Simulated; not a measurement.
# GaH3+ (doublet): PBE, revPBE, r2SCAN, PBE0 over a scan of the angle H3–Ga1–H4, aug-cc-pVDZ, part 2 of 3

Gaussian basis; aug-cc-pVDZ, all electrons in the functionals. The steps go on from the part before.

## 18. r2SCAN, 67.9°

Input file in.yaml:

```yaml
crystal:
  periodic: [false, false, false]
  atoms:
    - {symbol: Ga, position_ang: [0.000000, -0.006500, 0.000000]}
    - {symbol: H, position_ang: [0.000000, -2.079091, 0.000000]}
    - {symbol: H, position_ang: [0.000000, 1.264369, -0.855599]}
    - {symbol: H, position_ang: [0.000000, 1.264369, 0.855599]}
basis:
  gaussian: {orbitals: aug-cc-pVDZ}
total_charge: 1
magnetization: {spin_polarized: true, initial_magnetization: 1}
hamiltonian: {xc: {name: r2SCAN}}
```

On the command line:

```bash
dft run in.yaml --threads 1 --pin off --events-out ev --progress --plain --max-ram 2393MiB
```

The program printed, shortened:

```text
Functional definition: r2SCAN
  name "r2SCAN"
  cite "Furness, Kaplan, Ning, Perdew & Sun, J. Phys. Chem. Lett. 11, 8208 (2020) doi:10.1021/acs.jpclett.0c02405"
  cite "Furness, Kaplan, Ning, Perdew & Sun, J. Phys. Chem. Lett. 11, 9248 (2020) doi:10.1021/acs.jpclett.0c03077"
  parent r2scan
[...]
640 factors; their error is unknown
[...]
mean field -52412.84959918 eV, -1926.1366960643 hartree, gradient 3.4e-5 eV, S^2 0.797693; 2 other end points of the search recorded, 0 dependent functions left out
reference -52412.84960942 eV, -1926.1366964409 hartree; 17, 16 occupied and 46, 47 virtual orbitals, 640 factors
Total energy: -52412.84960942 eV, -1926.1366964409 hartree
```

It took 8 s on 1 thread of Intel Xeon at 2.50GHz, shared host.

From the report: ⟨S²⟩ of the determinant 0.798 (pure doublet: 0.75).

## 19. r2SCAN, 91.6°

Input file in.yaml:

```yaml
crystal:
  periodic: [false, false, false]
  atoms:
    - {symbol: Ga, position_ang: [0.000000, -0.000881, 0.000000]}
    - {symbol: H, position_ang: [0.000000, -2.073472, 0.000000]}
    - {symbol: H, position_ang: [0.000000, 1.067206, -1.098338]}
    - {symbol: H, position_ang: [0.000000, 1.067206, 1.098338]}
basis:
  gaussian: {orbitals: aug-cc-pVDZ}
total_charge: 1
magnetization: {spin_polarized: true, initial_magnetization: 1}
hamiltonian: {xc: {name: r2SCAN}}
```

Same command.

The program printed, shortened:

```text
Functional definition: r2SCAN
  name "r2SCAN"
  cite "Furness, Kaplan, Ning, Perdew & Sun, J. Phys. Chem. Lett. 11, 8208 (2020) doi:10.1021/acs.jpclett.0c02405"
  cite "Furness, Kaplan, Ning, Perdew & Sun, J. Phys. Chem. Lett. 11, 9248 (2020) doi:10.1021/acs.jpclett.0c03077"
  parent r2scan
[...]
640 factors; their error is unknown
[...]
mean field -52412.71658742 eV, -1926.1318079723 hartree, gradient 3.5e-6 eV, S^2 0.798780; 4 other end points of the search recorded, 0 dependent functions left out
reference -52412.71659753 eV, -1926.1318083439 hartree; 17, 16 occupied and 46, 47 virtual orbitals, 640 factors
Total energy: -52412.71659753 eV, -1926.1318083439 hartree
```

Wall time 22 s (1 thread of Intel Xeon at 2.50GHz, shared host).

From the report: ⟨S²⟩ of the determinant 0.799 (pure doublet: 0.75).

## 20. r2SCAN, 102.3°

Input file in.yaml:

```yaml
crystal:
  periodic: [false, false, false]
  atoms:
    - {symbol: Ga, position_ang: [0.000000, 0.002086, 0.000000]}
    - {symbol: H, position_ang: [0.000000, -2.070505, 0.000000]}
    - {symbol: H, position_ang: [0.000000, 0.963112, -1.193142]}
    - {symbol: H, position_ang: [0.000000, 0.963112, 1.193142]}
basis:
  gaussian: {orbitals: aug-cc-pVDZ}
total_charge: 1
magnetization: {spin_polarized: true, initial_magnetization: 1}
hamiltonian: {xc: {name: r2SCAN}}
output: {forces: true}
```

Same command.

The program printed:

```text
Functional definition: r2SCAN
  name "r2SCAN"
  cite "Furness, Kaplan, Ning, Perdew & Sun, J. Phys. Chem. Lett. 11, 8208 (2020) doi:10.1021/acs.jpclett.0c02405"
  cite "Furness, Kaplan, Ning, Perdew & Sun, J. Phys. Chem. Lett. 11, 9248 (2020) doi:10.1021/acs.jpclett.0c03077"
  parent r2scan
  parameter k0 = 0.174
  parameter k1 = 0.065
  parameter a1 = 4.9479
  exchange = r2scan_x(k0 = k0, k1 = k1, a1 = a1)
  correlation = r2scan_c
640 factors; their error is unknown
mean field evaluation 1: about -52410.9830 eV, gradient 1.3e1 eV
mean field evaluation 2: about -52405.6003 eV, gradient 2.4e1 eV
mean field evaluation 4: about -52412.9383 eV, gradient 1.6e0 eV
mean field evaluation 8: about -52412.9489 eV, gradient 1.9e-2 eV
mean field evaluation 16: about -52412.9489 eV, gradient 3.1e-5 eV
mean field evaluation 32: about -52412.9521 eV, gradient 6.7e-5 eV
mean field evaluation 64: about -52412.5861 eV, gradient 1.1e0 eV
mean field -52412.95205310 eV, -1926.1404611764 hartree, gradient 3.6e-6 eV, S^2 0.782113; 8 other end points of the search recorded, 0 dependent functions left out
the calculation of the forces begins
reference -52412.95206374 eV, -1926.1404615675 hartree; 17, 16 occupied and 46, 47 virtual orbitals, 640 factors
WARN: the results are in doubt because the forces break the atoms' symmetry
Total energy: -52412.95206374 eV, -1926.1404615675 hartree
Atom 0 at     0.000000     0.002086     0.000000 Å, force    -0.000000     0.815242    -0.860180 eV/Å
Atom 1 at     0.000000    -2.070505     0.000000 Å, force    -0.000000     0.577896     0.229937 eV/Å
Atom 2 at     0.000000     0.963112    -1.193142 Å, force    -0.000000    -0.750676    -1.218725 eV/Å
Atom 3 at     0.000000     0.963112     1.193142 Å, force    -0.000000    -0.642463     1.848968 eV/Å
Dipole moment:    -0.000000    -0.533384     0.070941 e Å
In doubt: the forces break the atoms' symmetry
```

Wall time 33 s (1 thread of Intel Xeon at 2.50GHz, shared host).

From the report: ⟨S²⟩ of the determinant 0.782 (pure doublet: 0.75). The program marks this result as in doubt; its last lines say why.

## 21. r2SCAN, 125.4°

Input file in.yaml:

```yaml
crystal:
  periodic: [false, false, false]
  atoms:
    - {symbol: Ga, position_ang: [0.000000, 0.009245, 0.000000]}
    - {symbol: H, position_ang: [0.000000, -2.063346, 0.000000]}
    - {symbol: H, position_ang: [0.000000, 0.711916, -1.361400]}
    - {symbol: H, position_ang: [0.000000, 0.711916, 1.361400]}
basis:
  gaussian: {orbitals: aug-cc-pVDZ}
total_charge: 1
magnetization: {spin_polarized: true, initial_magnetization: 1}
hamiltonian: {xc: {name: r2SCAN}}
output: {forces: true}
```

The command is unchanged.

The program printed:

```text
Functional definition: r2SCAN
  name "r2SCAN"
  cite "Furness, Kaplan, Ning, Perdew & Sun, J. Phys. Chem. Lett. 11, 8208 (2020) doi:10.1021/acs.jpclett.0c02405"
  cite "Furness, Kaplan, Ning, Perdew & Sun, J. Phys. Chem. Lett. 11, 9248 (2020) doi:10.1021/acs.jpclett.0c03077"
  parent r2scan
  parameter k0 = 0.174
  parameter k1 = 0.065
  parameter a1 = 4.9479
  exchange = r2scan_x(k0 = k0, k1 = k1, a1 = a1)
  correlation = r2scan_c
640 factors; their error is unknown
mean field evaluation 1: about -52412.4416 eV, gradient 1.1e1 eV
mean field evaluation 2: about -52407.7017 eV, gradient 1.9e1 eV
mean field evaluation 4: about -52413.7218 eV, gradient 1.7e0 eV
mean field evaluation 8: about -52413.7529 eV, gradient 1.7e-2 eV
mean field evaluation 16: about -52413.7464 eV, gradient 6.1e-5 eV
mean field evaluation 32: about -52413.4901 eV, gradient 1.7e0 eV
mean field -52413.74639079 eV, -1926.1696525484 hartree, gradient 2.1e-5 eV, S^2 0.754252; 4 other end points of the search recorded, 0 dependent functions left out
the calculation of the forces begins
reference -52413.74640157 eV, -1926.1696529443 hartree; 17, 16 occupied and 46, 47 virtual orbitals, 640 factors
Total energy: -52413.74640157 eV, -1926.1696529443 hartree
Atom 0 at     0.000000     0.009245     0.000000 Å, force    -0.000000     1.032903     0.000000 eV/Å
Atom 1 at     0.000000    -2.063346     0.000000 Å, force     0.000000     0.385648     0.000000 eV/Å
Atom 2 at     0.000000     0.711916    -1.361400 Å, force     0.000000    -0.709275    -0.770396 eV/Å
Atom 3 at     0.000000     0.711916     1.361400 Å, force    -0.000000    -0.709275     0.770396 eV/Å
Dipole moment:    -0.000000    -0.457490    -0.000000 e Å
```

Wall time 17 s (1 thread of Intel Xeon at 2.50GHz, shared host).

From the report: ⟨S²⟩ of the determinant 0.754 (pure doublet: 0.75).

## 22. r2SCAN, 143.7°

Input file in.yaml:

```yaml
crystal:
  periodic: [false, false, false]
  atoms:
    - {symbol: Ga, position_ang: [0.000000, 0.015492, 0.000000]}
    - {symbol: H, position_ang: [0.000000, -2.057099, 0.000000]}
    - {symbol: H, position_ang: [0.000000, 0.492732, -1.455816]}
    - {symbol: H, position_ang: [0.000000, 0.492732, 1.455816]}
basis:
  gaussian: {orbitals: aug-cc-pVDZ}
total_charge: 1
magnetization: {spin_polarized: true, initial_magnetization: 1}
hamiltonian: {xc: {name: r2SCAN}}
output: {forces: true}
```

Launched as before.

The program printed:

```text
Functional definition: r2SCAN
  name "r2SCAN"
  cite "Furness, Kaplan, Ning, Perdew & Sun, J. Phys. Chem. Lett. 11, 8208 (2020) doi:10.1021/acs.jpclett.0c02405"
  cite "Furness, Kaplan, Ning, Perdew & Sun, J. Phys. Chem. Lett. 11, 9248 (2020) doi:10.1021/acs.jpclett.0c03077"
  parent r2scan
  parameter k0 = 0.174
  parameter k1 = 0.065
  parameter a1 = 4.9479
  exchange = r2scan_x(k0 = k0, k1 = k1, a1 = a1)
  correlation = r2scan_c
640 factors; their error is unknown
mean field evaluation 1: about -52413.1553 eV, gradient 9.7e0 eV
mean field evaluation 2: about -52413.6486 eV, gradient 6.4e0 eV
mean field evaluation 4: about -52414.1341 eV, gradient 1.6e-1 eV
mean field evaluation 8: about -52414.1256 eV, gradient 1.9e-2 eV
mean field -52414.12560371 eV, -1926.1835883660 hartree, gradient 1.3e-5 eV, S^2 0.753538; 0 other end points of the search recorded, 0 dependent functions left out
the calculation of the forces begins
reference -52414.12561501 eV, -1926.1835887813 hartree; 17, 16 occupied and 46, 47 virtual orbitals, 640 factors
Total energy: -52414.12561501 eV, -1926.1835887813 hartree
Atom 0 at     0.000000     0.015492     0.000000 Å, force    -0.000000     0.696452    -0.000000 eV/Å
Atom 1 at     0.000000    -2.057099     0.000000 Å, force     0.000000     0.298633     0.000000 eV/Å
Atom 2 at     0.000000     0.492732    -1.455816 Å, force     0.000000    -0.497542    -0.322437 eV/Å
Atom 3 at     0.000000     0.492732     1.455816 Å, force     0.000000    -0.497542     0.322437 eV/Å
Dipole moment:    -0.000000    -0.359461     0.000000 e Å
```

Run time: 8 s. Hardware: 1 thread of Intel Xeon at 2.50GHz, shared host.

From the report: ⟨S²⟩ of the determinant 0.754 (pure doublet: 0.75).

## 23. r2SCAN, 160.8°

Input file in.yaml:

```yaml
crystal:
  periodic: [false, false, false]
  atoms:
    - {symbol: Ga, position_ang: [0.000000, 0.021637, 0.000000]}
    - {symbol: H, position_ang: [0.000000, -2.050954, 0.000000]}
    - {symbol: H, position_ang: [0.000000, 0.277134, -1.510589]}
    - {symbol: H, position_ang: [0.000000, 0.277134, 1.510589]}
basis:
  gaussian: {orbitals: aug-cc-pVDZ}
total_charge: 1
magnetization: {spin_polarized: true, initial_magnetization: 1}
hamiltonian: {xc: {name: r2SCAN}}
```

The command is unchanged.

The program printed, shortened:

```text
Functional definition: r2SCAN
  name "r2SCAN"
  cite "Furness, Kaplan, Ning, Perdew & Sun, J. Phys. Chem. Lett. 11, 8208 (2020) doi:10.1021/acs.jpclett.0c02405"
  cite "Furness, Kaplan, Ning, Perdew & Sun, J. Phys. Chem. Lett. 11, 9248 (2020) doi:10.1021/acs.jpclett.0c03077"
  parent r2scan
[...]
640 factors; their error is unknown
[...]
mean field -52414.30421262 eV, -1926.1901521224 hartree, gradient 4.8e-5 eV, S^2 0.753152; 0 other end points of the search recorded, 0 dependent functions left out
reference -52414.30422442 eV, -1926.1901525561 hartree; 17, 16 occupied and 46, 47 virtual orbitals, 640 factors
Total energy: -52414.30422442 eV, -1926.1901525561 hartree
```

Run time: 7 s. Hardware: 1 thread of Intel Xeon at 2.50GHz, shared host.

From the report: ⟨S²⟩ of the determinant 0.753 (pure doublet: 0.75).

## 24. r2SCAN, 170.9°

Input file in.yaml:

```yaml
crystal:
  periodic: [false, false, false]
  atoms:
    - {symbol: Ga, position_ang: [0.000000, 0.025333, 0.000000]}
    - {symbol: H, position_ang: [0.000000, -2.047258, 0.000000]}
    - {symbol: H, position_ang: [0.000000, 0.147438, -1.527170]}
    - {symbol: H, position_ang: [0.000000, 0.147438, 1.527170]}
basis:
  gaussian: {orbitals: aug-cc-pVDZ}
total_charge: 1
magnetization: {spin_polarized: true, initial_magnetization: 1}
hamiltonian: {xc: {name: r2SCAN}}
output: {forces: true}
```

Launched as before.

The program printed:

```text
Functional definition: r2SCAN
  name "r2SCAN"
  cite "Furness, Kaplan, Ning, Perdew & Sun, J. Phys. Chem. Lett. 11, 8208 (2020) doi:10.1021/acs.jpclett.0c02405"
  cite "Furness, Kaplan, Ning, Perdew & Sun, J. Phys. Chem. Lett. 11, 9248 (2020) doi:10.1021/acs.jpclett.0c03077"
  parent r2scan
  parameter k0 = 0.174
  parameter k1 = 0.065
  parameter a1 = 4.9479
  exchange = r2scan_x(k0 = k0, k1 = k1, a1 = a1)
  correlation = r2scan_c
640 factors; their error is unknown
mean field evaluation 1: about -52413.5721 eV, gradient 9.0e0 eV
mean field evaluation 2: about -52414.1952 eV, gradient 4.0e0 eV
mean field evaluation 4: about -52414.3394 eV, gradient 1.8e-1 eV
mean field evaluation 8: about -52414.3320 eV, gradient 9.2e-3 eV
mean field -52414.33195990 eV, -1926.1911718160 hartree, gradient 8.3e-5 eV, S^2 0.753102; 0 other end points of the search recorded, 0 dependent functions left out
the calculation of the forces begins
reference -52414.33197189 eV, -1926.1911722568 hartree; 17, 16 occupied and 46, 47 virtual orbitals, 640 factors
Total energy: -52414.33197189 eV, -1926.1911722568 hartree
Atom 0 at     0.000000     0.025333     0.000000 Å, force    -0.000000    -0.154186     0.000000 eV/Å
Atom 1 at     0.000000    -2.047258     0.000000 Å, force    -0.000000     0.152247     0.000000 eV/Å
Atom 2 at     0.000000     0.147438    -1.527170 Å, force     0.000000     0.000969     0.015228 eV/Å
Atom 3 at     0.000000     0.147438     1.527170 Å, force    -0.000000     0.000969    -0.015228 eV/Å
Dipole moment:    -0.000000    -0.219602    -0.000000 e Å
```

Run time: 7 s. Hardware: 1 thread of Intel Xeon at 2.50GHz, shared host.

From the report: ⟨S²⟩ of the determinant 0.753 (pure doublet: 0.75).

## 25. r2SCAN, 180.0°

Input file in.yaml:

```yaml
crystal:
  periodic: [false, false, false]
  atoms:
    - {symbol: Ga, position_ang: [0.000000, 0.028717, 0.000000]}
    - {symbol: H, position_ang: [0.000000, -2.043874, 0.000000]}
    - {symbol: H, position_ang: [0.000000, 0.028717, -1.532044]}
    - {symbol: H, position_ang: [0.000000, 0.028717, 1.532044]}
basis:
  gaussian: {orbitals: aug-cc-pVDZ}
total_charge: 1
magnetization: {spin_polarized: true, initial_magnetization: 1}
hamiltonian: {xc: {name: r2SCAN}}
```

Launched as before.

The program printed, shortened:

```text
Functional definition: r2SCAN
  name "r2SCAN"
  cite "Furness, Kaplan, Ning, Perdew & Sun, J. Phys. Chem. Lett. 11, 8208 (2020) doi:10.1021/acs.jpclett.0c02405"
  cite "Furness, Kaplan, Ning, Perdew & Sun, J. Phys. Chem. Lett. 11, 9248 (2020) doi:10.1021/acs.jpclett.0c03077"
  parent r2scan
[...]
640 factors; their error is unknown
[...]
mean field -52414.30840870 eV, -1926.1903063255 hartree, gradient 1.2e-5 eV, S^2 0.753238; 0 other end points of the search recorded, 0 dependent functions left out
reference -52414.30842069 eV, -1926.1903067661 hartree; 17, 16 occupied and 46, 47 virtual orbitals, 640 factors
Total energy: -52414.30842069 eV, -1926.1903067661 hartree
```

It took 7.5 s on 1 thread of Intel Xeon at 2.50GHz, shared host.

From the report: ⟨S²⟩ of the determinant 0.753 (pure doublet: 0.75).

From 170.9°: +0.5 kcal/mol.

## 26. PBE0, 67.9°

Input file in.yaml:

```yaml
crystal:
  periodic: [false, false, false]
  atoms:
    - {symbol: Ga, position_ang: [0.000000, -0.006500, 0.000000]}
    - {symbol: H, position_ang: [0.000000, -2.079091, 0.000000]}
    - {symbol: H, position_ang: [0.000000, 1.264369, -0.855599]}
    - {symbol: H, position_ang: [0.000000, 1.264369, 0.855599]}
basis:
  gaussian: {orbitals: aug-cc-pVDZ}
total_charge: 1
magnetization: {spin_polarized: true, initial_magnetization: 1}
hamiltonian: {xc: {name: PBE0}}
output: {orbitals: {seedname: orbitals}}
```

Same command.

The program printed, shortened:

```text
Functional definition: PBE0
  name "PBE0"
  cite "Adamo & Barone, J. Chem. Phys. 110, 6158 (1999) doi:10.1063/1.478522"
  cite "Perdew, Burke & Ernzerhof, Phys. Rev. Lett. 77, 3865 (1996) doi:10.1103/PhysRevLett.77.3865"
  parent pbe
[...]
659 factors; integrals over basis functions are off by at most 1.6e-3 eV
[...]
mean field -52406.25827810 eV, -1925.8944694824 hartree, gradient 1.5e-5 eV, S^2 0.776074; 0 other end points of the search recorded, 0 dependent functions left out
reference -52406.25830169 eV, -1925.8944703494 hartree; 17, 16 occupied and 46, 47 virtual orbitals, 659 factors
Total energy: -52406.25830169 eV, -1925.8944703494 hartree
```

Run time: 4.7 s. Hardware: 1 thread of Intel Xeon at 2.50GHz, shared host.

From the report: ⟨S²⟩ of the determinant 0.776 (pure doublet: 0.75).

## 27. PBE0, 91.6°

Input file in.yaml:

```yaml
crystal:
  periodic: [false, false, false]
  atoms:
    - {symbol: Ga, position_ang: [0.000000, -0.000881, 0.000000]}
    - {symbol: H, position_ang: [0.000000, -2.073472, 0.000000]}
    - {symbol: H, position_ang: [0.000000, 1.067206, -1.098338]}
    - {symbol: H, position_ang: [0.000000, 1.067206, 1.098338]}
basis:
  gaussian: {orbitals: aug-cc-pVDZ}
total_charge: 1
magnetization: {spin_polarized: true, initial_magnetization: 1}
hamiltonian: {xc: {name: PBE0}}
output: {orbitals: {seedname: orbitals}}
```

Same command.

The program printed, shortened:

```text
Functional definition: PBE0
  name "PBE0"
  cite "Adamo & Barone, J. Chem. Phys. 110, 6158 (1999) doi:10.1063/1.478522"
  cite "Perdew, Burke & Ernzerhof, Phys. Rev. Lett. 77, 3865 (1996) doi:10.1103/PhysRevLett.77.3865"
  parent pbe
[...]
659 factors; integrals over basis functions are off by at most 5.5e-4 eV
[...]
mean field -52406.10830952 eV, -1925.8889582389 hartree, gradient 9.1e-6 eV, S^2 0.781369; 2 other end points of the search recorded, 0 dependent functions left out
reference -52406.10833347 eV, -1925.8889591189 hartree; 17, 16 occupied and 46, 47 virtual orbitals, 659 factors
Total energy: -52406.10833347 eV, -1925.8889591189 hartree
```

It took 12 s on 1 thread of Intel Xeon at 2.50GHz, shared host.

From the report: ⟨S²⟩ of the determinant 0.781 (pure doublet: 0.75).

## 28. PBE0, 102.3°

Input file in.yaml:

```yaml
crystal:
  periodic: [false, false, false]
  atoms:
    - {symbol: Ga, position_ang: [0.000000, 0.002086, 0.000000]}
    - {symbol: H, position_ang: [0.000000, -2.070505, 0.000000]}
    - {symbol: H, position_ang: [0.000000, 0.963112, -1.193142]}
    - {symbol: H, position_ang: [0.000000, 0.963112, 1.193142]}
basis:
  gaussian: {orbitals: aug-cc-pVDZ}
total_charge: 1
magnetization: {spin_polarized: true, initial_magnetization: 1}
hamiltonian: {xc: {name: PBE0}}
output: {forces: true, orbitals: {seedname: orbitals}}
```

Launched as before.

The program printed:

```text
Functional definition: PBE0
  name "PBE0"
  cite "Adamo & Barone, J. Chem. Phys. 110, 6158 (1999) doi:10.1063/1.478522"
  cite "Perdew, Burke & Ernzerhof, Phys. Rev. Lett. 77, 3865 (1996) doi:10.1103/PhysRevLett.77.3865"
  parent pbe
  parameter a = 0.25
  parameter kappa = 0.804
  parameter beta = 0.06672455060314922
  exchange = (1 - a)*pbe_x(kappa = kappa, mu = beta*pi^2/3) + a*exact_x
  correlation = pbe_c(beta = beta)
659 factors; integrals over basis functions are off by at most 5.5e-4 eV
mean field evaluation 1: about -52404.7489 eV, gradient 1.2e1 eV
mean field evaluation 2: about -52401.7280 eV, gradient 1.8e1 eV
mean field evaluation 4: about -52406.3722 eV, gradient 1.7e0 eV
mean field evaluation 8: about -52406.4159 eV, gradient 1.1e-1 eV
mean field evaluation 16: about -52406.4161 eV, gradient 5.4e-5 eV
mean field -52406.41612899 eV, -1925.9002703956 hartree, gradient 6.3e-6 eV, S^2 0.754671; 1 other end points of the search recorded, 0 dependent functions left out
the calculation of the forces begins
reference -52406.41615207 eV, -1925.9002712438 hartree; 17, 16 occupied and 46, 47 virtual orbitals, 659 factors
Total energy: -52406.41615207 eV, -1925.9002712438 hartree
Atom 0 at     0.000000     0.002086     0.000000 Å, force    -0.000000     1.307070    -0.000000 eV/Å
Atom 1 at     0.000000    -2.070505     0.000000 Å, force    -0.000000     0.304213     0.000000 eV/Å
Atom 2 at     0.000000     0.963112    -1.193142 Å, force    -0.000000    -0.805641    -1.604976 eV/Å
Atom 3 at     0.000000     0.963112     1.193142 Å, force     0.000000    -0.805641     1.604976 eV/Å
Dipole moment:    -0.000000    -0.607371     0.000000 e Å
```

Wall time 8 s (1 thread of Intel Xeon at 2.50GHz, shared host).

From the report: ⟨S²⟩ of the determinant 0.755 (pure doublet: 0.75).

Orbitals, density, ELF and potential are computed afterwards from the orbital file.

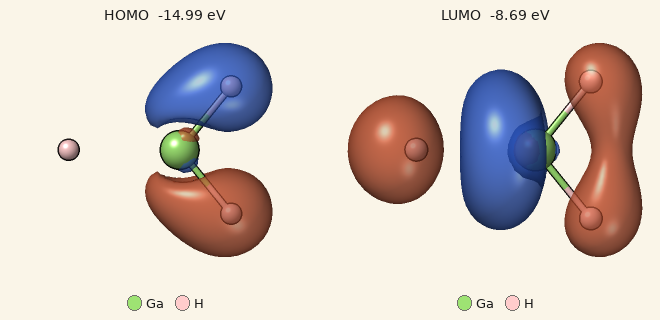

PBE0/aug-cc-pVDZ orbitals (alpha spin) near the gap, drawn at the value that encloses 70 % of each; the two colours are the two signs.

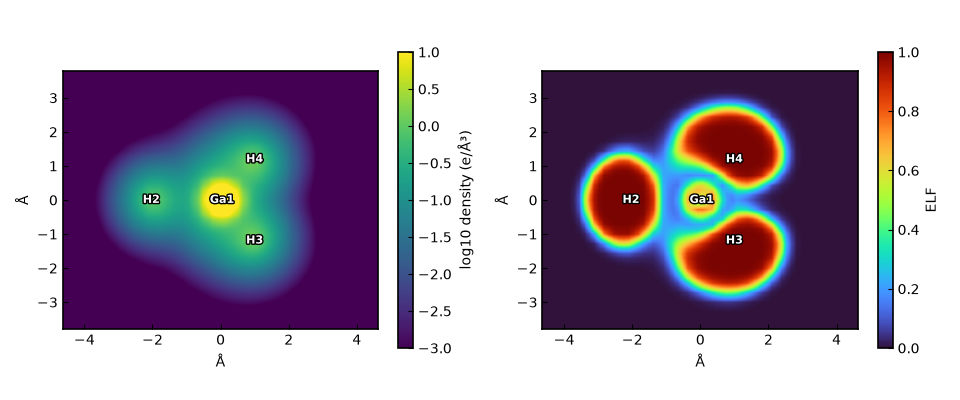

Density (left) and ELF (right) in a plane through or near 4 of the atoms.

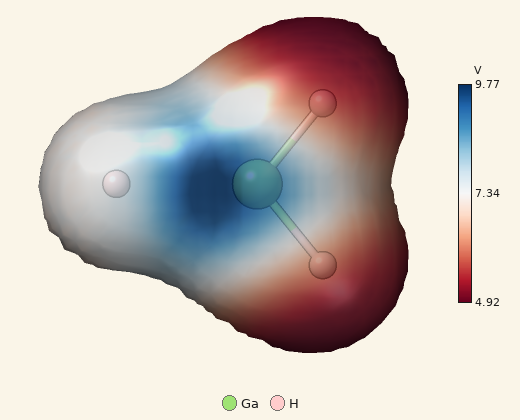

The potential that a unit positive charge feels on the 0.002 e/bohr³ surface, from 4.92 to 9.77 V.

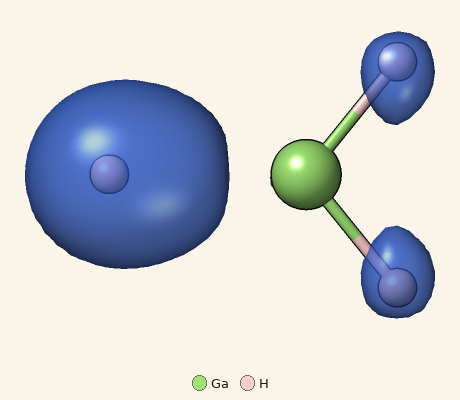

Spin density at ±0.04 e/Å³ (alpha excess blue, beta excess red).

(Continued in part 3 of 3.)
